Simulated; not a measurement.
Ni

Input

```
crystal:
  lattice:
    - [2.4480228978, 0.0, 0.0]
    - [-1.2240114489, 2.1200500186, 0.0]
    - [0.0, 0.0, 4.07280757]
  atoms:
    - { symbol: Ni, position: [0.6666666667, 0.3333333333, 0.75], spin: 1.0 }
    - { symbol: Ni, position: [0.3333333333, 0.6666666667, 0.25], spin: 1.0 }
hamiltonian:
  xc: pbesol
  pseudopotentials: { kind: paw }
magnetization:
  spin_polarized: true
kpoints:
  mp_grid: { grid: [10, 10, 6] }
  band_path:
    path:
      - [[0.0, 0.0, 0.0], [0.5, 0.0, 0.0], [0.3333333333, 0.3333333333, 0.0], [0.0, 0.0, 0.0], [0.0, 0.0, 0.5], [0.5, 0.0, 0.5], [0.3333333333, 0.3333333333, 0.5], [0.0, 0.0, 0.5]]
      - [[0.5, 0.0, 0.5], [0.5, 0.0, 0.0]]
      - [[0.3333333333, 0.3333333333, 0.0], [0.3333333333, 0.3333333333, 0.5]]
    npoints: 14
scf:
  occupations: { method: fermi_dirac, width: 0.05 }
  n_extra_bands: 6
output:
  forces: true
  stress: true
  eigenvalues: true
  fatbands: false
  write_density: true
  write_potential: true
  elf: true
  volumetric_format: npy
```

Run with:

```sh
dft run input.yaml --threads 2 --pin off --max-ram 5632MiB --backend cpu --events-out ev --progress --plain --runs-dir out
```

Below, planes, directions and counts refer to the conventional cell (a = 2.45 Å, b = 2.45 Å, c = 4.07 Å, α = 90.00°, β = 90.00°, γ = 120.00°).

Space group P6₃/mmc; a structure from a database of computed crystals, not necessarily the ambient phase; computed pressure about −3 GPa in this cell; spin-polarised.

These are results of Kohn-Sham DFT of a periodic cell, PBEsol, built-in PAW, not measurements.

Core electrons are frozen (PAW), and the valence fields are smoothed inside the atomic spheres.

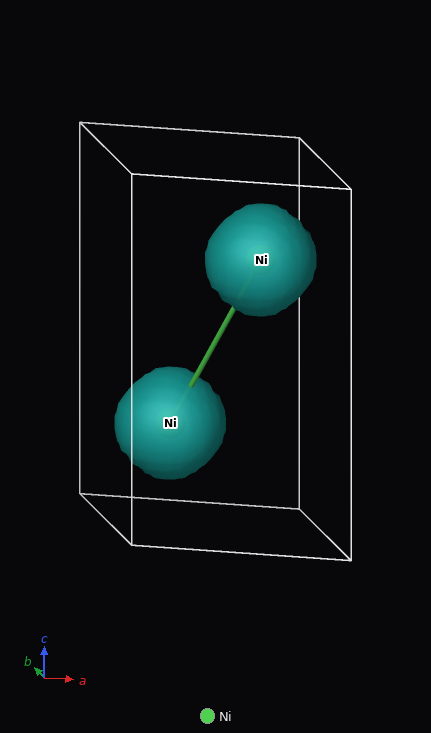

Figure 1. Isosurface of the magnetisation density (up minus down) at +0.2 e/Å³ (teal), seen slightly off an axis. Sticks mark near contacts.

### Where is the spin, and how is it ordered?

The spin density sits on Ni: +0.7 μB (×2) in one cell of 2 atoms: parallel moments (a ferromagnetic arrangement) in this solution. The cell of the calculation (2 atoms) carries 1.3 μB of net spin moment.

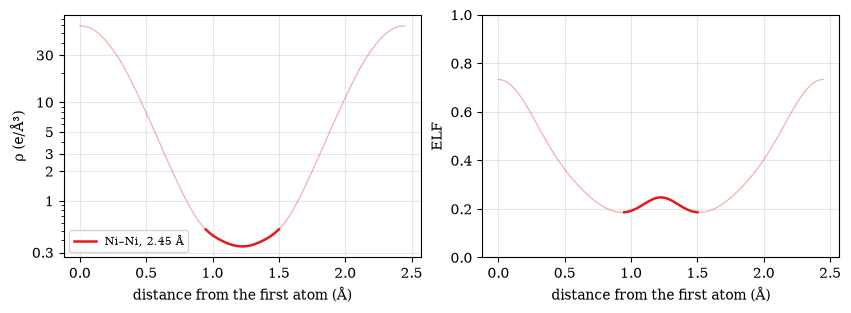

Figure 2. Valence charge density (pseudo) and electron localisation function along straight lines between neighbouring atoms. Thin, pale parts lie inside the atomic spheres.

### What can be read from the curves?

Ni–Ni (2.45 Å): the density is about 0.35 e/Å³ at the midpoint; the ELF is about 0.25 at the midpoint: no localised pair shows between them.

### Does the calculation give a band gap?

It is gapless in this calculation (a metal or semimetal).

Time and hardware: the PBEsol band structure behind this (2 atoms in its input) took 4.4 s of wall time on 2 threads of Arm Neoverse V2, with a peak memory of 0.33 GiB. The host was shared with other jobs. The program was a development build.
